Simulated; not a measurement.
# GeNH (triplet): PBE, BLYP, r2SCAN, B97M-V, PBE0, B3LYP over vertical spin and charge gaps, def2-QZVPP

Aim: run GeNH (triplet) with these functionals over vertical spin and charge gaps, and hold them against the top wave-function level at the same points.

Program: an electronic-structure code, Gaussian basis. Level of theory: def2-QZVPP, all electrons in the functionals. These are calculated values, not measurements.

Plan: PBE, BLYP, r2SCAN, B97M-V, PBE0, B3LYP, at charge 0, triplet; charge 0, singlet; charge 0, quintet; charge 1, doublet; charge 1, quartet.

10 further runs of the same task are left out: 10 set aside as unsound or not needed.

**1. The geometry**

The geometry is a PBE0/def2-TZVP stationary point (not a proven minimum). No spin-orbit coupling is included. The filled d shell of Ge may be among the frozen orbitals whatever the setting's name suggests; the logs give the count.

3 atoms, charge 0, spin multiplicity 3.

Atoms are counted from 1 here; the program's logs count them from 0.

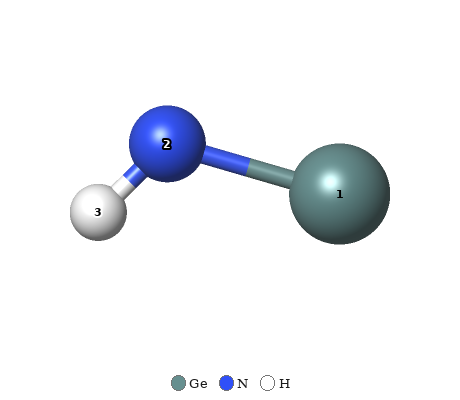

The structure; germanium teal, nitrogen blue, hydrogen white; atoms are numbered from 1 in the order of the file.

No dispersion term is added; B97M-V holds VV10 nonlocal correlation. B3LYP takes the VWN-RPA correlation.

The geometry shown and the zero of energy belong to the point charge 0, triplet. The yardstick, RCCSD(T), and other wave-function levels (R restricted, U unrestricted, valence and pair active spaces) come from earlier runs.

**2. PBE, charge 0, triplet**

The input, in.yaml:

```yaml
crystal:
  periodic: [false, false, false]
  atoms:
    - {symbol: Ge, position_ang: [0.000000, 0.014250, 0.329308]}
    - {symbol: N, position_ang: [0.000000, -0.126443, -1.555498]}
    - {symbol: H, position_ang: [0.000000, 0.730143, -2.116709]}
basis:
  gaussian: {orbitals: "def2-QZVPP.json"}
magnetization: {spin_polarized: true, initial_magnetization: 2}
hamiltonian: {xc: {name: PBE}}
output: {orbitals: {seedname: orbitals}}
```

Run with:

```console
dft run in.yaml --threads 2 --pin off --events-out ev --progress --plain --max-ram 24576MiB --backend cuda --devices 0, --max-vram 18GiB
```

What it wrote, cut to the lines that bear on the results:

```text
Functional definition: PBE
  name "PBE"
  cite "Perdew, Burke & Ernzerhof, Phys. Rev. Lett. 77, 3865 (1996) doi:10.1103/PhysRevLett.77.3865"
  parent pbe
[...]
738 factors; their error is unknown
[...]
mean field -58012.78161408 eV, -2131.9304018416 hartree, gradient 2.3e-6 eV, S^2 2.005570; 17 other end points of the search recorded, 0 dependent functions left out
reference -58012.78164769 eV, -2131.9304030769 hartree; 21, 19 occupied and 155, 157 virtual orbitals, 738 factors
Total energy: -58012.78164769 eV, -2131.9304030769 hartree
```

Wall time 9.5 s (1 × H100 (card shared with other runs) with 2 threads of AMD EPYC 7R13, shared host); peak host memory 0.81 GiB.

From the report: ⟨S²⟩ of the determinant 2.006 (pure triplet: 2.00).

**3. PBE, charge 0, singlet**

in.yaml: that of step 2 with these lines changed.

```diff
@@ -8,3 +8,3 @@
   gaussian: {orbitals: "def2-QZVPP.json"}
-magnetization: {spin_polarized: true, initial_magnetization: 2}
+magnetization: {spin_polarized: true, initial_magnetization: 0}
 hamiltonian: {xc: {name: PBE}}
```

Same command.

What it wrote, cut to the lines that bear on the results:

```text
Functional definition: PBE
  name "PBE"
  cite "Perdew, Burke & Ernzerhof, Phys. Rev. Lett. 77, 3865 (1996) doi:10.1103/PhysRevLett.77.3865"
  parent pbe
[...]
738 factors; their error is unknown
[...]
mean field -58014.94381453 eV, -2132.0098612427 hartree, gradient 1.5e-5 eV, S^2 0.000000; 1 other end points of the search recorded, 0 dependent functions left out
reference -58014.94384520 eV, -2132.0098623699 hartree; 20, 20 occupied and 156, 156 virtual orbitals, 738 factors
Total energy: -58014.94384520 eV, -2132.0098623699 hartree
```

Run time: 8.5 s. Hardware: 1 × H100 (card shared with other runs) with 2 threads of AMD EPYC 7R13, shared host; peak host memory 0.78 GiB.

From the report: ⟨S²⟩ of the determinant 0.000 (pure singlet: 0.00).

From charge 0, triplet: -49.9 kcal/mol.

**4. PBE, charge 0, quintet**

in.yaml: that of step 3 with these lines changed.

```diff
@@ -8,3 +8,3 @@
   gaussian: {orbitals: "def2-QZVPP.json"}
-magnetization: {spin_polarized: true, initial_magnetization: 0}
+magnetization: {spin_polarized: true, initial_magnetization: 4}
 hamiltonian: {xc: {name: PBE}}
```

Same command.

What it wrote, cut to the lines that bear on the results:

```text
Functional definition: PBE
  name "PBE"
  cite "Perdew, Burke & Ernzerhof, Phys. Rev. Lett. 77, 3865 (1996) doi:10.1103/PhysRevLett.77.3865"
  parent pbe
[...]
738 factors; their error is unknown
[...]
mean field -58009.98607088 eV, -2131.8276675241 hartree, gradient 1.1e-5 eV, S^2 6.005299; 0 other end points of the search recorded, 0 dependent functions left out
reference -58009.98610629 eV, -2131.8276688253 hartree; 22, 18 occupied and 154, 158 virtual orbitals, 738 factors
Total energy: -58009.98610629 eV, -2131.8276688253 hartree
```

Run time: 3.6 s. Hardware: 1 × H100 (card shared with other runs) with 2 threads of AMD EPYC 7R13, shared host; peak host memory 0.78 GiB.

From the report: ⟨S²⟩ of the determinant 6.005 (pure quintet: 6.00).

From charge 0, triplet: +64.5 kcal/mol.

**5. PBE, charge 1, doublet**

in.yaml: that of step 4 with these lines changed.

```diff
@@ -8,3 +8,4 @@
   gaussian: {orbitals: "def2-QZVPP.json"}
-magnetization: {spin_polarized: true, initial_magnetization: 4}
+total_charge: 1
+magnetization: {spin_polarized: true, initial_magnetization: 1}
 hamiltonian: {xc: {name: PBE}}
```

The command is unchanged.

What it wrote, cut to the lines that bear on the results:

```text
Functional definition: PBE
  name "PBE"
  cite "Perdew, Burke & Ernzerhof, Phys. Rev. Lett. 77, 3865 (1996) doi:10.1103/PhysRevLett.77.3865"
  parent pbe
[...]
738 factors; their error is unknown
[...]
mean field -58005.75184257 eV, -2131.6720625037 hartree, gradient 7.5e-6 eV, S^2 0.755892; 4 other end points of the search recorded, 0 dependent functions left out
reference -58005.75187727 eV, -2131.6720637789 hartree; 20, 19 occupied and 156, 157 virtual orbitals, 738 factors
Total energy: -58005.75187727 eV, -2131.6720637789 hartree
```

Run time: 6.5 s. Hardware: 1 × H100 (card shared with other runs) with 2 threads of AMD EPYC 7R13, shared host; peak host memory 0.8 GiB.

From the report: ⟨S²⟩ of the determinant 0.756 (pure doublet: 0.75).

From charge 0, triplet: +162.1 kcal/mol.

**6. PBE, charge 1, quartet**

in.yaml: that of step 5 with these lines changed.

```diff
@@ -9,3 +9,3 @@
 total_charge: 1
-magnetization: {spin_polarized: true, initial_magnetization: 1}
+magnetization: {spin_polarized: true, initial_magnetization: 3}
 hamiltonian: {xc: {name: PBE}}
```

The command is unchanged.

What it wrote, cut to the lines that bear on the results:

```text
Functional definition: PBE
  name "PBE"
  cite "Perdew, Burke & Ernzerhof, Phys. Rev. Lett. 77, 3865 (1996) doi:10.1103/PhysRevLett.77.3865"
  parent pbe
[...]
738 factors; their error is unknown
[...]
mean field -58002.93810077 eV, -2131.5686593997 hartree, gradient 2.9e-6 eV, S^2 3.755392; 7 other end points of the search recorded, 0 dependent functions left out
reference -58002.93813838 eV, -2131.5686607818 hartree; 21, 18 occupied and 155, 158 virtual orbitals, 738 factors
Total energy: -58002.93813838 eV, -2131.5686607818 hartree
```

It took 6 s on 1 × H100 (card shared with other runs) with 2 threads of AMD EPYC 7R13, shared host; peak host memory 0.81 GiB.

From the report: ⟨S²⟩ of the determinant 3.755 (pure quartet: 3.75).

From charge 0, triplet: +227.0 kcal/mol.

**7. BLYP, charge 0, triplet**

in.yaml: that of step 6 with these lines changed.

```diff
@@ -8,5 +8,3 @@
   gaussian: {orbitals: "def2-QZVPP.json"}
-total_charge: 1
-magnetization: {spin_polarized: true, initial_magnetization: 3}
-hamiltonian: {xc: {name: PBE}}
-output: {orbitals: {seedname: orbitals}}
+magnetization: {spin_polarized: true, initial_magnetization: 2}
+hamiltonian: {xc: {name: BLYP}}
```

The command is unchanged.

What it wrote, cut to the lines that bear on the results:

```text
Functional definition: BLYP
  name "BLYP"
  cite "Becke, Phys. Rev. A 38, 3098 (1988) doi:10.1103/PhysRevA.38.3098"
  cite "Lee, Yang & Parr, Phys. Rev. B 37, 785 (1988) doi:10.1103/PhysRevB.37.785"
[...]
738 factors; their error is unknown
[...]
mean field -58024.60462623 eV, -2132.3648895243 hartree, gradient 9.3e-6 eV, S^2 2.005289; 16 other end points of the search recorded, 0 dependent functions left out
reference -58024.60487826 eV, -2132.3648987862 hartree; 21, 19 occupied and 155, 157 virtual orbitals, 738 factors
Total energy: -58024.60487826 eV, -2132.3648987862 hartree
```

It took 11 s on 1 × H100 (card shared with other runs) with 2 threads of AMD EPYC 7R13, shared host; peak host memory 0.81 GiB.

From the report: ⟨S²⟩ of the determinant 2.005 (pure triplet: 2.00).

**8. BLYP, charge 0, singlet**

in.yaml: that of step 7 with these lines changed.

```diff
@@ -8,3 +8,3 @@
   gaussian: {orbitals: "def2-QZVPP.json"}
-magnetization: {spin_polarized: true, initial_magnetization: 2}
+magnetization: {spin_polarized: true, initial_magnetization: 0}
 hamiltonian: {xc: {name: BLYP}}
```

Same command.

What it wrote, cut to the lines that bear on the results:

```text
Functional definition: BLYP
  name "BLYP"
  cite "Becke, Phys. Rev. A 38, 3098 (1988) doi:10.1103/PhysRevA.38.3098"
  cite "Lee, Yang & Parr, Phys. Rev. B 37, 785 (1988) doi:10.1103/PhysRevB.37.785"
[...]
738 factors; their error is unknown
[...]
mean field -58026.82087141 eV, -2132.4463350323 hartree, gradient 2.6e-6 eV, S^2 0.000000; 1 other end points of the search recorded, 0 dependent functions left out
reference -58026.82111896 eV, -2132.4463441299 hartree; 20, 20 occupied and 156, 156 virtual orbitals, 738 factors
Total energy: -58026.82111896 eV, -2132.4463441299 hartree
```

It took 5.5 s on 1 × H100 (card shared with other runs) with 2 threads of AMD EPYC 7R13, shared host; peak host memory 0.78 GiB.

From the report: ⟨S²⟩ of the determinant 0.000 (pure singlet: 0.00).

From charge 0, triplet: -51.1 kcal/mol.

**9. BLYP, charge 0, quintet**

in.yaml: that of step 8 with these lines changed.

```diff
@@ -8,3 +8,3 @@
   gaussian: {orbitals: "def2-QZVPP.json"}
-magnetization: {spin_polarized: true, initial_magnetization: 0}
+magnetization: {spin_polarized: true, initial_magnetization: 4}
 hamiltonian: {xc: {name: BLYP}}
```

Same command.

What it wrote, cut to the lines that bear on the results:

```text
Functional definition: BLYP
  name "BLYP"
  cite "Becke, Phys. Rev. A 38, 3098 (1988) doi:10.1103/PhysRevA.38.3098"
  cite "Lee, Yang & Parr, Phys. Rev. B 37, 785 (1988) doi:10.1103/PhysRevB.37.785"
[...]
738 factors; their error is unknown
[...]
mean field -58021.59610213 eV, -2132.2543283027 hartree, gradient 1.6e-5 eV, S^2 6.005052; 0 other end points of the search recorded, 0 dependent functions left out
reference -58021.59635203 eV, -2132.2543374866 hartree; 22, 18 occupied and 154, 158 virtual orbitals, 738 factors
Total energy: -58021.59635203 eV, -2132.2543374866 hartree
```

Wall time 3.3 s (1 × H100 (card shared with other runs) with 2 threads of AMD EPYC 7R13, shared host); peak host memory 0.78 GiB.

From the report: ⟨S²⟩ of the determinant 6.005 (pure quintet: 6.00).

From charge 0, triplet: +69.4 kcal/mol.

**10. BLYP, charge 1, doublet**

in.yaml: that of step 9 with these lines changed.

```diff
@@ -8,3 +8,4 @@
   gaussian: {orbitals: "def2-QZVPP.json"}
-magnetization: {spin_polarized: true, initial_magnetization: 4}
+total_charge: 1
+magnetization: {spin_polarized: true, initial_magnetization: 1}
 hamiltonian: {xc: {name: BLYP}}
```

Launched as before.

What it wrote, cut to the lines that bear on the results:

```text
Functional definition: BLYP
  name "BLYP"
  cite "Becke, Phys. Rev. A 38, 3098 (1988) doi:10.1103/PhysRevA.38.3098"
  cite "Lee, Yang & Parr, Phys. Rev. B 37, 785 (1988) doi:10.1103/PhysRevB.37.785"
[...]
738 factors; their error is unknown
[...]
mean field -58017.73162109 eV, -2132.1123112440 hartree, gradient 8.2e-6 eV, S^2 0.755595; 4 other end points of the search recorded, 0 dependent functions left out
reference -58017.73188214 eV, -2132.1123208374 hartree; 20, 19 occupied and 156, 157 virtual orbitals, 738 factors
Total energy: -58017.73188214 eV, -2132.1123208374 hartree
```

Run time: 6 s. Hardware: 1 × H100 (card shared with other runs) with 2 threads of AMD EPYC 7R13, shared host; peak host memory 0.81 GiB.

From the report: ⟨S²⟩ of the determinant 0.756 (pure doublet: 0.75).

From charge 0, triplet: +158.5 kcal/mol.

**11. BLYP, charge 1, quartet**

in.yaml: that of step 10 with these lines changed.

```diff
@@ -9,3 +9,3 @@
 total_charge: 1
-magnetization: {spin_polarized: true, initial_magnetization: 1}
+magnetization: {spin_polarized: true, initial_magnetization: 3}
 hamiltonian: {xc: {name: BLYP}}
```

Same command.

What it wrote, cut to the lines that bear on the results:

```text
Functional definition: BLYP
  name "BLYP"
  cite "Becke, Phys. Rev. A 38, 3098 (1988) doi:10.1103/PhysRevA.38.3098"
  cite "Lee, Yang & Parr, Phys. Rev. B 37, 785 (1988) doi:10.1103/PhysRevB.37.785"
[...]
738 factors; their error is unknown
[...]
mean field -58014.82125279 eV, -2132.0053571819 hartree, gradient 3.3e-6 eV, S^2 3.754966; 7 other end points of the search recorded, 0 dependent functions left out
reference -58014.82150617 eV, -2132.0053664933 hartree; 21, 18 occupied and 155, 158 virtual orbitals, 738 factors
Total energy: -58014.82150617 eV, -2132.0053664933 hartree
```

Wall time 12 s (1 × H100 (card shared with other runs) with 2 threads of AMD EPYC 7R13, shared host); peak host memory 0.8 GiB.

From the report: ⟨S²⟩ of the determinant 3.755 (pure quartet: 3.75).

From charge 0, triplet: +225.6 kcal/mol.

**12. r2SCAN, charge 0, triplet**

in.yaml: that of step 11 with these lines changed.

```diff
@@ -8,4 +8,3 @@
   gaussian: {orbitals: "def2-QZVPP.json"}
-total_charge: 1
-magnetization: {spin_polarized: true, initial_magnetization: 3}
-hamiltonian: {xc: {name: BLYP}}
+magnetization: {spin_polarized: true, initial_magnetization: 2}
+hamiltonian: {xc: {name: r2SCAN}}
```

Same command.

What it wrote, cut to the lines that bear on the results:

```text
Functional definition: r2SCAN
  name "r2SCAN"
  cite "Furness, Kaplan, Ning, Perdew & Sun, J. Phys. Chem. Lett. 11, 8208 (2020) doi:10.1021/acs.jpclett.0c02405"
  cite "Furness, Kaplan, Ning, Perdew & Sun, J. Phys. Chem. Lett. 11, 9248 (2020) doi:10.1021/acs.jpclett.0c03077"
  parent r2scan
[...]
738 factors; their error is unknown
[...]
mean field -58021.86241050 eV, -2132.2641149551 hartree, gradient 5.9e-6 eV, S^2 2.016297; 16 other end points of the search recorded, 0 dependent functions left out
reference -58021.86242390 eV, -2132.2641154474 hartree; 21, 19 occupied and 155, 157 virtual orbitals, 738 factors
Total energy: -58021.86242390 eV, -2132.2641154474 hartree
```

Run time: 20 s. Hardware: 1 × H100 (card shared with other runs) with 2 threads of AMD EPYC 7R13, shared host; peak host memory 0.83 GiB.

From the report: ⟨S²⟩ of the determinant 2.016 (pure triplet: 2.00).

**13. r2SCAN, charge 0, singlet**

in.yaml: that of step 12 with these lines changed.

```diff
@@ -8,3 +8,3 @@
   gaussian: {orbitals: "def2-QZVPP.json"}
-magnetization: {spin_polarized: true, initial_magnetization: 2}
+magnetization: {spin_polarized: true, initial_magnetization: 0}
 hamiltonian: {xc: {name: r2SCAN}}
```

The command is unchanged.

What it wrote, cut to the lines that bear on the results:

```text
Functional definition: r2SCAN
  name "r2SCAN"
  cite "Furness, Kaplan, Ning, Perdew & Sun, J. Phys. Chem. Lett. 11, 8208 (2020) doi:10.1021/acs.jpclett.0c02405"
  cite "Furness, Kaplan, Ning, Perdew & Sun, J. Phys. Chem. Lett. 11, 9248 (2020) doi:10.1021/acs.jpclett.0c03077"
  parent r2scan
[...]
738 factors; their error is unknown
[...]
mean field -58023.70129453 eV, -2132.3316926965 hartree, gradient 1.2e-6 eV, S^2 0.000000; 3 other end points of the search recorded, 0 dependent functions left out
reference -58023.70130747 eV, -2132.3316931722 hartree; 20, 20 occupied and 156, 156 virtual orbitals, 738 factors
Total energy: -58023.70130747 eV, -2132.3316931722 hartree
```

Wall time 6 s (1 × H100 (card shared with other runs) with 2 threads of AMD EPYC 7R13, shared host); peak host memory 0.82 GiB.

From the report: ⟨S²⟩ of the determinant 0.000 (pure singlet: 0.00).

From charge 0, triplet: -42.4 kcal/mol.

**14. r2SCAN, charge 0, quintet**

in.yaml: that of step 13 with these lines changed.

```diff
@@ -8,3 +8,3 @@
   gaussian: {orbitals: "def2-QZVPP.json"}
-magnetization: {spin_polarized: true, initial_magnetization: 0}
+magnetization: {spin_polarized: true, initial_magnetization: 4}
 hamiltonian: {xc: {name: r2SCAN}}
```

The command is unchanged.

What it wrote, cut to the lines that bear on the results:

```text
Functional definition: r2SCAN
  name "r2SCAN"
  cite "Furness, Kaplan, Ning, Perdew & Sun, J. Phys. Chem. Lett. 11, 8208 (2020) doi:10.1021/acs.jpclett.0c02405"
  cite "Furness, Kaplan, Ning, Perdew & Sun, J. Phys. Chem. Lett. 11, 9248 (2020) doi:10.1021/acs.jpclett.0c03077"
  parent r2scan
[...]
738 factors; their error is unknown
[...]
mean field -58019.29109517 eV, -2132.1696208595 hartree, gradient 1.6e-5 eV, S^2 6.010879; 0 other end points of the search recorded, 0 dependent functions left out
reference -58019.29110850 eV, -2132.1696213495 hartree; 22, 18 occupied and 154, 158 virtual orbitals, 738 factors
Total energy: -58019.29110850 eV, -2132.1696213495 hartree
```

Run time: 4.5 s. Hardware: 1 × H100 (card shared with other runs) with 2 threads of AMD EPYC 7R13, shared host; peak host memory 0.8 GiB.

From the report: ⟨S²⟩ of the determinant 6.011 (pure quintet: 6.00).

From charge 0, triplet: +59.3 kcal/mol.

**15. r2SCAN, charge 1, doublet**

in.yaml: that of step 14 with these lines changed.

```diff
@@ -8,3 +8,4 @@
   gaussian: {orbitals: "def2-QZVPP.json"}
-magnetization: {spin_polarized: true, initial_magnetization: 4}
+total_charge: 1
+magnetization: {spin_polarized: true, initial_magnetization: 1}
 hamiltonian: {xc: {name: r2SCAN}}
```

Launched as before.

What it wrote, cut to the lines that bear on the results:

```text
Functional definition: r2SCAN
  name "r2SCAN"
  cite "Furness, Kaplan, Ning, Perdew & Sun, J. Phys. Chem. Lett. 11, 8208 (2020) doi:10.1021/acs.jpclett.0c02405"
  cite "Furness, Kaplan, Ning, Perdew & Sun, J. Phys. Chem. Lett. 11, 9248 (2020) doi:10.1021/acs.jpclett.0c03077"
  parent r2scan
[...]
738 factors; their error is unknown
[...]
mean field -58014.67929528 eV, -2132.0001403396 hartree, gradient 1.1e-5 eV, S^2 0.761119; 4 other end points of the search recorded, 0 dependent functions left out
reference -58014.67930804 eV, -2132.0001408086 hartree; 20, 19 occupied and 156, 157 virtual orbitals, 738 factors
Total energy: -58014.67930804 eV, -2132.0001408086 hartree
```

Wall time 6.5 s (1 × H100 (card shared with other runs) with 2 threads of AMD EPYC 7R13, shared host); peak host memory 0.83 GiB.

From the report: ⟨S²⟩ of the determinant 0.761 (pure doublet: 0.75).

From charge 0, triplet: +165.6 kcal/mol.

**16. r2SCAN, charge 1, quartet**

in.yaml: that of step 15 with these lines changed.

```diff
@@ -9,3 +9,3 @@
 total_charge: 1
-magnetization: {spin_polarized: true, initial_magnetization: 1}
+magnetization: {spin_polarized: true, initial_magnetization: 3}
 hamiltonian: {xc: {name: r2SCAN}}
```

Launched as before.

What it wrote, cut to the lines that bear on the results:

```text
Functional definition: r2SCAN
  name "r2SCAN"
  cite "Furness, Kaplan, Ning, Perdew & Sun, J. Phys. Chem. Lett. 11, 8208 (2020) doi:10.1021/acs.jpclett.0c02405"
  cite "Furness, Kaplan, Ning, Perdew & Sun, J. Phys. Chem. Lett. 11, 9248 (2020) doi:10.1021/acs.jpclett.0c03077"
  parent r2scan
[...]
738 factors; their error is unknown
[...]
mean field -58012.05637209 eV, -2131.9037496903 hartree, gradient 3.4e-6 eV, S^2 3.761153; 4 other end points of the search recorded, 0 dependent functions left out
reference -58012.05638652 eV, -2131.9037502205 hartree; 21, 18 occupied and 155, 158 virtual orbitals, 738 factors
Total energy: -58012.05638652 eV, -2131.9037502205 hartree
```

Wall time 5.5 s (1 × H100 (card shared with other runs) with 2 threads of AMD EPYC 7R13, shared host); peak host memory 0.83 GiB.

From the report: ⟨S²⟩ of the determinant 3.761 (pure quartet: 3.75).

From charge 0, triplet: +226.1 kcal/mol.

**17. B97M-V, charge 0, triplet**

in.yaml: that of step 16 with these lines changed.

```diff
@@ -8,4 +8,3 @@
   gaussian: {orbitals: "def2-QZVPP.json"}
-total_charge: 1
-magnetization: {spin_polarized: true, initial_magnetization: 3}
-hamiltonian: {xc: {name: r2SCAN}}
+magnetization: {spin_polarized: true, initial_magnetization: 2}
+hamiltonian: {xc: {name: B97M-V}}
```

The command is unchanged.

What it wrote, cut to the lines that bear on the results:

```text
Functional definition: B97M-V
  name "B97M-V"
  cite "Mardirossian & Head-Gordon, J. Chem. Phys. 142, 074111 (2015) doi:10.1063/1.4907719"
  cite "Becke, J. Chem. Phys. 107, 8554 (1997) doi:10.1063/1.475007"
  cite "Vydrov & Van Voorhis, J. Chem. Phys. 133, 244103 (2010) doi:10.1063/1.3521275"
  # Of w^i u^j: cxij and so on, Table III.
[...]
  gx(w, u) = cx00 + cx01*u + cx02*u^2 + (cx10 + cx11*u)*w
[...]
  gos(w, u) = cos00 + cos01*u + cos03*u^3 + cos10*w + cos32*w^3*u^2
[...]
      + integral(e_c_pw_mod_opposite_spin*gos(b97_w_opposite, b97_u_opposite)) + vv10(b, c)
738 factors; their error is unknown
[...]
mean field -58011.91625876 eV, -2131.8986006202 hartree, gradient 4.5e-6 eV, S^2 2.010972; 16 other end points of the search recorded, 0 dependent functions left out
reference -58011.91630666 eV, -2131.8986023807 hartree; 21, 19 occupied and 155, 157 virtual orbitals, 738 factors
Total energy: -58011.91630666 eV, -2131.8986023807 hartree
```

Wall time 27 s (1 × H100 (card shared with other runs) with 2 threads of AMD EPYC 7R13, shared host); peak host memory 0.88 GiB.

From the report: ⟨S²⟩ of the determinant 2.011 (pure triplet: 2.00).

(Part 1 of 2 ends here.)
